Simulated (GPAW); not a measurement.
**Quasiparticle gap of MoSe2 (P6_3/mmc) in GPAW**

Aim: the G0W0 gap of MoSe2 (P6_3/mmc) on PBE, step by step.

Calculated with GPAW 26.7.0; PBE and many-body steps on it, plane waves.

The database entry behind the starting cell has ideal inner coordinates that were not refined, so it need not match the best structure at ambient conditions.

### 1. The starting structure

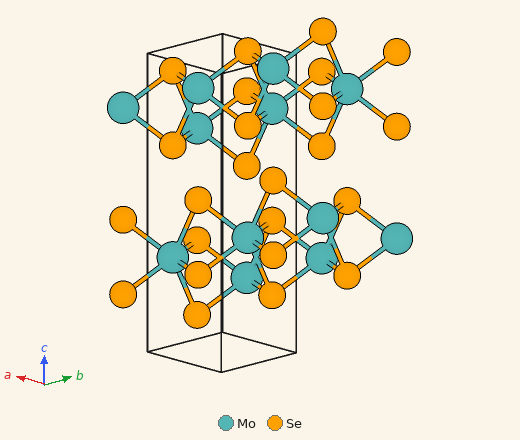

The starting structure, seen from a free direction (molybdenum teal, selenium orange). 2×3×1 cells are drawn.

The cell and positions come from the Crystallography Open Database and are kept as given unless a step says otherwise.

### 2. Ground state

This step: GPAW 26.7.0; DFT, PBE, plane waves, PAW.

The ground-state density comes first.

The input, run.py:

```python
import json
import numpy as np
from gpaw.mpi import world
from ase import Atoms
from gpaw import GPAW, PW, FermiDirac

atoms = Atoms(['Mo', 'Mo', 'Se', 'Se', 'Se', 'Se'],
    cell=[[3.2880000000, 0.0000000000, 0.0000000000],
      [-1.6440000000, 2.8474915276, 0.0000000000],
      [0.0000000000, 0.0000000000, 12.9000000000]],
    scaled_positions=[[0.3333333333, 0.6666666667, 0.2500000000],
      [0.6666666667, 0.3333333333, 0.7500000000],
      [0.3333333333, 0.6666666667, 0.6250000000],
      [0.6666666667, 0.3333333333, 0.1250000000],
      [0.3333333333, 0.6666666667, 0.8750000000],
      [0.6666666667, 0.3333333333, 0.3750000000]],
    pbc=(True, True, True))
calc = GPAW(mode=PW(450),
    xc='PBE',
    kpts={'size': (9, 9, 2), 'gamma': True},
    occupations=FermiDirac(0.001),
    nbands=-9,
    convergence={'density': 1e-6, 'bands': -3},
    maxiter=100,
    txt='gs.txt')
atoms.calc = calc
res = {'energy': atoms.get_potential_energy()}
kpts = calc.get_ibz_k_points()
res['kpts'] = kpts
res['eigenvalues'] = [calc.get_eigenvalues(kpt=k) for k in range(len(kpts))]
res['n_electrons'] = calc.get_number_of_electrons()
calc.write('gs.gpw')

if world.rank == 0:
    with open('result.json', 'w') as f:
        json.dump(res, f, default=lambda x: x.tolist())
```

The run is started by

```
$ mpirun -n 4 gpaw python run.py
```

Numbers of over 12 decimals in the logs are rounded to 6 here.

The log of the run:

```text
__  _  _
 | _ |_)|_||  |
 |__||  | ||/\| - 26.7.0

Input parameters:
  mode=PW(ecut=450.000000),
  convergence={'density': 1e-06, 'bands': -3},
  kpts=MonkhorstPack(size=(9, 9, 2), gamma=True),
  maxiter=100,
  nbands=-9,
  occupations=Occupations(name='fermi-dirac', width=0.001, fixmagmom=False),
  xc=XC(name='PBE')
  [... matrices ...]
Diagonalizing LCAO Hamiltonian
Converting LCAO to pw mode

        Se

           Mo

        Se

           Se

        Mo

           Se

Atoms  # Å, Bohr magnetons
|   | symbol |         x |        y |         z |    initial magnetic moments |
| 0 |     Mo | -0.000000 | 1.898328 |  3.225000 | ( 0.0000,  0.0000,  0.0000) |
| 1 |     Mo |  1.644000 | 0.949164 |  9.675000 | ( 0.0000,  0.0000,  0.0000) |
| 2 |     Se | -0.000000 | 1.898328 |  8.062500 | ( 0.0000,  0.0000,  0.0000) |
| 3 |     Se |  1.644000 | 0.949164 |  1.612500 | ( 0.0000,  0.0000,  0.0000) |
| 4 |     Se | -0.000000 | 1.898328 | 11.287500 | ( 0.0000,  0.0000,  0.0000) |
| 5 |     Se |  1.644000 | 0.949164 |  4.837500 | ( 0.0000,  0.0000,  0.0000) |

Unit cell  # Å
| periodic |         x |        y |         z |   lengths |     angles |
|      yes |  3.288000 | 0.000000 |  0.000000 |  3.288000 |  90.000000 |
|      yes | -1.644000 | 2.847492 |  0.000000 |  3.288000 |  90.000000 |
|      yes |  0.000000 | 0.000000 | 12.900000 | 12.900000 | 120.000000 |

Number of symmetries: 12
Symmetry operations  # r_c * U_cc + t_c -> r_c
|    | kind |            matrix            |
|  0 |  σ   |  1, 1, 0,  0,-1, 0,  0, 0, 1 |
|  1 |  S6  |  1, 1, 0, -1, 0, 0,  0, 0,-1 |
|  2 |  E   |  1, 0, 0,  0, 1, 0,  0, 0, 1 |
|  3 |  C2  |  1, 0, 0, -1,-1, 0,  0, 0,-1 |
|  4 |  C2  |  0, 1, 0,  1, 0, 0,  0, 0,-1 |
|  5 |  C3  |  0, 1, 0, -1,-1, 0,  0, 0, 1 |
|  6 |  S6  |  0,-1, 0,  1, 1, 0,  0, 0,-1 |
|  7 |  σ   |  0,-1, 0, -1, 0, 0,  0, 0, 1 |
|  8 |  σ   | -1, 0, 0,  1, 1, 0,  0, 0, 1 |
|  9 |  i   | -1, 0, 0,  0,-1, 0,  0, 0,-1 |
| 10 |  C3  | -1,-1, 0,  1, 0, 0,  0, 0, 1 |
| 11 |  C2  | -1,-1, 0,  0, 1, 0,  0, 0,-1 |

BZ-sampling:
  Number of BZ points: 162
  Number of IBZ points: 24

  Monkhorst-Pack size: [9, 9, 2]
  Monkhorst-Pack shift: [0.0, 0.0, 0.25]

K-points  # in reciprocal-cell coordinates
|     |                                coordinates |     weight |
|   0 | (  0.00000000,   0.00000000,   0.00000000) | 0.00617284 |
|   1 | (  0.00000000,   0.00000000,   0.50000000) | 0.00617284 |
|   2 | (  0.11111111,   0.00000000,   0.00000000) | 0.03703704 |
|   3 | (  0.11111111,   0.00000000,   0.50000000) | 0.03703704 |
|   4 | (  0.22222222,  -0.11111111,   0.00000000) | 0.03703704 |
|   5 | (  0.22222222,  -0.11111111,   0.50000000) | 0.03703704 |
|   6 | (  0.22222222,   0.00000000,   0.00000000) | 0.03703704 |
|   7 | (  0.22222222,   0.00000000,   0.50000000) | 0.03703704 |
|   8 | (  0.33333333,  -0.11111111,   0.00000000) | 0.07407407 |
|   9 | (  0.33333333,  -0.11111111,   0.50000000) | 0.07407407 |
| ... |                                            |            |
|  23 | (  0.44444444,   0.44444444,   0.50000000) | 0.03703704 |

Plane wave coefficients: 2630
Cutoff: 450.000000 eV

Spin-components: 1 (collinear spins)
Bands:           35
Projectors:      32
Spin-degeneracy: 2
Datatype:        complex128

  Storage: CPU
  Wave functions: 35_280_000 bytes (8_820_000 per core)
  Projectors: 26_208_000 bytes (6_552_000 per core)
  [... matrices ...]
Parallelization:
  kpt:    4
  domain: 1
  band:   1

Density:
  Valence electrons: 52.0
  Components: 1
  Grid points: [18 18 64]
  Charge: 0.0  # |e|

Potential:
  Grid points: [18 18 64]

species:
  Mo:
    name:    Molybdenum
    Z:       42.0
    valence: 14
    core:    28
    charge:  0.0  # [|e|]
    compensation charges:
      type: gauss
      rc: 0.38  # [Å]
      lmax: 2
    cutoffs:
      filter: 2.16  # [Å]
      core: 1.42  # [Å]
    projectors
    | kind |    occ | energy [eV] | rcut [Å] |
    |   4s |  2.000 |     -64.307 |    1.238 |
    |   5s |  1.000 |      -4.084 |    1.238 |
    |   4p |  6.000 |     -38.491 |    1.296 |
    |   5p |  0.000 |      -1.044 |    1.296 |
    |   4d |  5.000 |      -3.754 |    1.296 |
    |    d |        |      23.458 |    1.296 |

    Using partial waves for Mo as LCAO basis

  Se:
    name:    Selenium
    Z:       34.0
    valence: 6
    core:    28
    charge:  0.0  # [|e|]
    compensation charges:
      type: gauss
      rc: 0.27  # [Å]
      lmax: 2
    cutoffs:
      filter: 1.77  # [Å]
      core: 2.67  # [Å]
    projectors
    | kind |    occ | energy [eV] | rcut [Å] |
    |   4s |  2.000 |     -17.277 |    0.847 |
    |   4p |  4.000 |      -6.512 |    1.005 |
    |    s |        |       9.935 |    0.847 |
    |    p |        |      20.699 |    1.005 |
    |    d |        |       0.000 |    0.847 |

    Using partial waves for Se as LCAO basis

Reference energy: -484682.273785  # eV

eigensolver:
  PPCG
  Converge bands: -3
  niter=2

density mixing:
  MSR1-Mixer
  Pratt-step length: 0.05
  Maximum mixing coefficient: 0.75
  Old densities: 10
  SVD Regularization: 0.005
  Good broyden scale: 1.0
  Trust region scale: 1.0
  Backstep threshold: 4.0
  History deletion threshold: 6.0
  Fourier metric: weight=20.0, sigma=0.015

occupation numbers:
  Fermi-Dirac:
    width: 0.0010  # eV

poisson solver:
  ecut: 3600.000000  # eV

xc functional:
  name: PBE with 2 nearest neighbor stencil

Initialization done in: 3.151 s

convergence criteria:
- Maximum integral of absolute [dens]ity change: 1e-06 electrons / valence electron
- Maximum [total energy] change in last 3 cyles: 0.0005 eV / valence electron
- Maximum integral of absolute [eigenst]ate change: 4e-08 eV^2 / valence electron
maximum number of iterations: 100

SCF iterations
|iter     |     time |      energy | eigst |  dens |
|iter:   1|  |  -42.469825 | +0.59 |       |
|iter:   2|  |  -41.780593 | -1.15 | -1.03 |
|iter:   3|  |  -40.446290 | -1.04 | -1.10 |
|iter:   4|  |  -40.335672 | -1.70 | -1.46 |
|iter:   5|  |  -40.339020 | -2.55 | -1.86 |
|iter:   6|  |  -40.333631c| -3.02 | -2.25 |
|iter:   7|  |  -40.333695c| -4.76 | -3.15 |
|iter:   8|  |  -40.333861c| -4.16 | -3.53 |
|iter:   9|  |  -40.333682c| -4.48 | -3.26 |
|iter:  10|  |  -40.333682c| -6.34 | -4.39 |
|iter:  11|  |  -40.333682c| -7.84c| -4.84 |
|iter:  12|  |  -40.333682c| -8.47c| -5.64 |
|iter:  13|  |  -40.333682c| -9.13c| -6.16c|

Converged in 13 steps
SCF loop duration: 13.670 s (1.052 s/step)
Energy contributions relative to reference atoms: (reference = -484682.273785)
  [... matrices ...]
Energy contributions:
  Kinetic:          29.451793
  Coulomb:         -35.571813
  Zero:             -0.787025
  External:          0.000000
  Xc:              -33.426637
  Entropy:          -0.000000
  Spinorbit:         0.000000
  ----------------------------
  Free energy:     -40.333682
  Extrapolated:    -40.333682

dipole moment: (0.000025, 0.000043, 0.000193)  # |e|*Ang

Fermi level: 9.215
Eigenvalues  # (at kpt = [0.000, 0.000, 0.000])
| band index |      eig [eV] | occ [0-2] |
|          0 |       -52.893 |     2.000 |
|        ... |               |           |
|         18 |         5.536 |     2.000 |
|         19 |         6.592 |     2.000 |
|         20 |         6.592 |     2.000 |
|         21 |         6.631 |     2.000 |
|         22 |         6.631 |     2.000 |
|         23 |         7.366 |     2.000 |
|         24 |         7.571 |     2.000 |
|         25 |         8.447 |     2.000 |
|         26 |        10.848 |     0.000 |
[...]
|         30 |        11.133 |     0.000 |
|         31 |        11.133 |     0.000 |
|         32 |        11.307 |     0.000 |
|         33 |        11.307 |     0.000 |
|         34 |        13.651 |     0.000 |

Gap: 0.869 eV
Transition (v -> c):
  (s=0, k=0, n=25, [0.00, 0.00, 0.00]) -> (s=0, k=12, n=26, [0.33, 0.33, 0.00])
Direct/indirect transitions are different
Direct gap: 1.361 eV
Transition at: (s=0, k=12, n=25, [0.33, 0.33, 0.00])
# Writing to gs.gpw (mode='')
  [... matrices ...]
```

Wall time 19 s (4 MPI ranks of Intel Xeon Platinum 8259CL at 2.50GHz (Skylake/Cascade Lake), shared host); peak memory 0.82 GiB; 75 s of CPU time.

This step gave:

```
total energy               : -40.33 eV
gap                        : 0.8685 eV
k of the valence top       : 0, 0, 0
k of the conduction bottom : 0.3333, 0.3333, 0
least direct gap           : 1.361 eV
```

The gap is indirect, with the least direct gap 0.49 eV higher.

### 3. Bands along the symmetry lines

Levels along a band path, at the cheap level, show where the edges lie and whether the meshes to come will hold them.

The input, run.py:

```python
import json
import numpy as np
from gpaw.mpi import world
from gpaw import GPAW

path = [[0.000000, 0.000000, 0.000000],
    [0.062500, 0.000000, 0.000000],
    [0.125000, 0.000000, 0.000000],
    [0.187500, 0.000000, 0.000000],
    [0.250000, 0.000000, 0.000000],
    [0.312500, 0.000000, 0.000000],
    [0.375000, 0.000000, 0.000000],
    [0.437500, 0.000000, 0.000000],
    [0.500000, 0.000000, 0.000000],
    [0.479167, 0.041667, 0.000000],
    [0.458333, 0.083333, 0.000000],
    [0.437500, 0.125000, 0.000000],
    [0.416667, 0.166667, 0.000000],
    [0.395833, 0.208333, 0.000000],
    [0.375000, 0.250000, 0.000000],
    [0.354167, 0.291667, 0.000000],
    [0.333333, 0.333333, 0.000000],
    [0.291667, 0.291667, 0.000000],
    [0.250000, 0.250000, 0.000000],
    [0.208333, 0.208333, 0.000000],
    [0.166667, 0.166667, 0.000000],
    [0.125000, 0.125000, 0.000000],
    [0.083333, 0.083333, 0.000000],
    [0.041667, 0.041667, 0.000000],
    [0.000000, 0.000000, 0.000000],
    [0.000000, 0.000000, 0.062500],
    [0.000000, 0.000000, 0.125000],
    [0.000000, 0.000000, 0.187500],
    [0.000000, 0.000000, 0.250000],
    [0.000000, 0.000000, 0.312500],
    [0.000000, 0.000000, 0.375000],
    [0.000000, 0.000000, 0.437500],
    [0.000000, 0.000000, 0.500000],
    [0.062500, 0.000000, 0.500000],
    [0.125000, 0.000000, 0.500000],
    [0.187500, 0.000000, 0.500000],
    [0.250000, 0.000000, 0.500000],
    [0.312500, 0.000000, 0.500000],
    [0.375000, 0.000000, 0.500000],
    [0.437500, 0.000000, 0.500000],
    [0.500000, 0.000000, 0.500000],
    [0.479167, 0.041667, 0.500000],
    [0.458333, 0.083333, 0.500000],
    [0.437500, 0.125000, 0.500000],
    [0.416667, 0.166667, 0.500000],
    [0.395833, 0.208333, 0.500000],
    [0.375000, 0.250000, 0.500000],
    [0.354167, 0.291667, 0.500000],
    [0.333333, 0.333333, 0.500000],
    [0.291667, 0.291667, 0.500000],
    [0.250000, 0.250000, 0.500000],
    [0.208333, 0.208333, 0.500000],
    [0.166667, 0.166667, 0.500000],
    [0.125000, 0.125000, 0.500000],
    [0.083333, 0.083333, 0.500000],
    [0.041667, 0.041667, 0.500000],
    [0.000000, 0.000000, 0.500000],
    [0.500000, 0.000000, 0.500000],
    [0.500000, 0.000000, 0.437500],
    [0.500000, 0.000000, 0.375000],
    [0.500000, 0.000000, 0.312500],
    [0.500000, 0.000000, 0.250000],
    [0.500000, 0.000000, 0.187500],
    [0.500000, 0.000000, 0.125000],
    [0.500000, 0.000000, 0.062500],
    [0.500000, -0.000000, 0.000000],
    [0.333333, 0.333333, 0.500000],
    [0.333333, 0.333333, 0.437500],
    [0.333333, 0.333333, 0.375000],
    [0.333333, 0.333333, 0.312500],
    [0.333333, 0.333333, 0.250000],
    [0.333333, 0.333333, 0.187500],
    [0.333333, 0.333333, 0.125000],
    [0.333333, 0.333333, 0.062500],
    [0.333333, 0.333333, 0.000000]]
calc = GPAW('gs.gpw').fixed_density(kpts=path,
    symmetry='off',
    nbands=36,
    convergence={'bands': 32},
    txt='bands.txt')
res = {}
kpts = calc.get_ibz_k_points()
res['kpts'] = kpts
res['eigenvalues'] = [calc.get_eigenvalues(kpt=k) for k in range(len(kpts))]
res['n_electrons'] = calc.get_number_of_electrons()

if world.rank == 0:
    with open('result.json', 'w') as f:
        json.dump(res, f, default=lambda x: x.tolist())
```

The run is started by

```
$ mpirun -n 4 gpaw python run.py
```

The log of the run:

```text
Diagonalizing LCAO Hamiltonian
Converting LCAO to pw mode
convergence criteria:
- Maximum integral of absolute [eigenst]ate change: 4e-08 eV^2 / valence electron
maximum number of iterations: 100

SCF iterations
|iter     |     time |      energy | eigst |  dens |
|iter:   1|  |             | +0.43 |       |
|iter:   2|  |             | -1.15 |       |
|iter:   3|  |             | -2.36 |       |
[...]
|iter:   9|  |             | -6.74 |       |
|iter:  10|  |             | -7.28 |       |
|iter:  11|  |             | -7.99c|       |
SCF steps: 11
  __  _  _
 | _ |_)|_||  |
 |__||  | ||/\| - 26.7.0

Input parameters:
  mode=PW(ecut=450.000000),
  convergence={'bands': 32},
  gpts=array([18, 18, 64]),
  kpts=KPoints(kpts=array([[ 0.      ,  0.      ,  0.      ],
         [ 0.0625  ,  0.      ,  0.      ],
         [ 0.125   ,  0.      ,  0.      ],
         [ 0.1875  ,  0.      ,  0.      ],
[...]
[ 0.479167,  0.041667,  0.      ],
         [ 0.458333,  0.083333,  0.      ],
[...]
[ 0.416667,  0.166667,  0.      ],
[...]
[ 0.5     ,  0.      ,  0.0625  ],
         [ 0.5     , -0.      ,  0.      ],
[...]
[ 0.333333,  0.333333,  0.125   ],
         [ 0.333333,  0.333333,  0.0625  ],
         [ 0.333333,  0.333333,  0.      ]])),
  maxiter=100,
  nbands=36,
  occupations=Occupations(name='fermi-dirac', width=0.001, fixmagmom=False),
  parallel={},
  symmetry=Symmetry(point_group=False, time_reversal=False),
  xc=XC(name='PBE')
```

Run time: 33 s. Hardware: 4 MPI ranks; peak memory 0.98 GiB.

Numbers from this step:

| Item | Value |
| --- | --- |
| gap | 0.8685 eV |
| k of the valence top | 0, 0, 0 |
| k of the conduction bottom | 0.3333, 0.3333, 0 |
| least direct gap | 1.361 eV |

The gap is 0.869 eV, as in the run before at this level.

The electronic bands at the labelled points (eV, zero at the top of the highest filled band):

| point | band 23 | band 24 | band 25 | band 26 | band 27 | band 28 | band 29 | band 30 |
| --- | --- | --- | --- | --- | --- | --- | --- | --- |
| Γ | -1.82 | -1.08 | -0.88 | 0.00 | 2.40 | 2.40 | 2.45 | 2.45 |
| M | -1.41 | -1.32 | -1.21 | -1.21 | 1.34 | 1.39 | 1.70 | 1.96 |
| K | -2.45 | -2.45 | -0.66 | -0.49 | 0.87 | 0.87 | 1.75 | 2.65 |
| Γ | -1.82 | -1.08 | -0.88 | 0.00 | 2.40 | 2.40 | 2.45 | 2.45 |
| A | -1.84 | -1.84 | -0.20 | -0.20 | 2.42 | 2.42 | 2.42 | 2.42 |
| L | -1.31 | -1.31 | -1.26 | -1.26 | 1.36 | 1.36 | 1.85 | 1.85 |
| H | -2.59 | -2.59 | -0.59 | -0.59 | 0.87 | 0.87 | 2.20 | 2.20 |
| A | -1.84 | -1.84 | -0.20 | -0.20 | 2.42 | 2.42 | 2.42 | 2.42 |
| jump to L | -1.31 | -1.31 | -1.26 | -1.26 | 1.36 | 1.36 | 1.85 | 1.85 |
| M | -1.41 | -1.32 | -1.21 | -1.21 | 1.34 | 1.39 | 1.70 | 1.96 |
| jump to H | -2.59 | -2.59 | -0.59 | -0.59 | 0.87 | 0.87 | 2.20 | 2.20 |
| K | -2.45 | -2.45 | -0.66 | -0.49 | 0.87 | 0.87 | 1.75 | 2.65 |

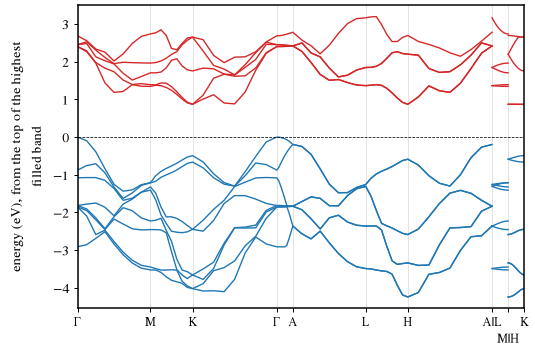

Electronic bands along the path; lines of filled and empty bands in two colours.

### 4. Empty states on the mesh, 6×6×1 mesh, 284 bands

The sums over transitions need many empty states on a uniform mesh; this step solves for them.

The input, run.py:

```python
import json
import numpy as np
from gpaw.mpi import world
from gpaw import GPAW

calc = GPAW('gs.gpw').fixed_density(kpts={'size': (6, 6, 1), 'gamma': True},
    parallel={'domain': 1, 'band': 1},
    txt='nscf.txt')
calc.diagonalize_full_hamiltonian(nbands=284)
calc.write('full.gpw', mode='all')
res = {}
kpts = calc.get_ibz_k_points()
res['kpts'] = kpts
res['eigenvalues'] = [calc.get_eigenvalues(kpt=k) for k in range(len(kpts))]
res['n_electrons'] = calc.get_number_of_electrons()

if world.rank == 0:
    with open('result.json', 'w') as f:
        json.dump(res, f, default=lambda x: x.tolist())
```

The run is started by

```
$ mpirun -n 4 gpaw python run.py
```

The log of the run:

```text
Diagonalizing LCAO Hamiltonian
Converting LCAO to pw mode
convergence criteria:
- Maximum integral of absolute [eigenst]ate change: 4e-08 eV^2 / valence electron
maximum number of iterations: 100

SCF iterations
|iter     |     time |      energy | eigst |  dens |
|iter:   1|  |             | +0.45 |       |
|iter:   2|  |             | -1.08 |       |
|iter:   3|  |             | -2.23 |       |
[...]
|iter:   8|  |             | -6.57 |       |
|iter:   9|  |             | -7.34 |       |
|iter:  10|  |             | -7.82c|       |
SCF steps: 10
  __  _  _
 | _ |_)|_||  |
 |__||  | ||/\| - 26.7.0

Input parameters:
  mode=PW(ecut=450.000000),
  convergence={'density': 1e-06, 'bands': -3},
  gpts=array([18, 18, 64]),
  kpts=MonkhorstPack(size=(6, 6, 1), gamma=True),
  maxiter=100,
  nbands=35,
  occupations=Occupations(name='fermi-dirac', width=0.001, fixmagmom=False),
  parallel={'domain': 1, 'band': 1},
  xc=XC(name='PBE')
Matrix size: 2625x2625
# Writing to full.gpw (mode='all')
  [... matrices ...]

timing:  # [seconds]
  Total: 25.788  # ━━━━━━━━━━━━━━━━━━━━━━━━━━━━━━━━━━━━━━━━━━━━━━━━━━━━━━━━━━
```

Run time: 33 s. Hardware: 4 MPI ranks; peak memory 2.7 GiB; 2.2 min of CPU time.

Numbers from this step:

- gap: 0.8685 eV
- k of the valence top: 0, 0, 0
- k of the conduction bottom: 0.3333, 0.3333, 0
- least direct gap: 1.361 eV
- k points computed: 7
- lowest point of the top converged band, above the valence top: 83.8958 eV

On this mesh the gap is 0.869 eV.

[end of part 1 of 2]

[Paths, hosts, dates, memory and timing lines, banners, echoed tables and standing remarks are left out of the program output.]

[Logs are printed without paths, hosts, clocks, repeated set-up lines and the standing remarks that a program may print on its own settings, such as how far it seeks lower states.]

[Runs of the session that timed out or met a known fault of the program may be left out.]

[Hosts, paths, dates, database ids (printed as entryN), source tags and the programs' standing remarks are cut or masked in the printed files.]
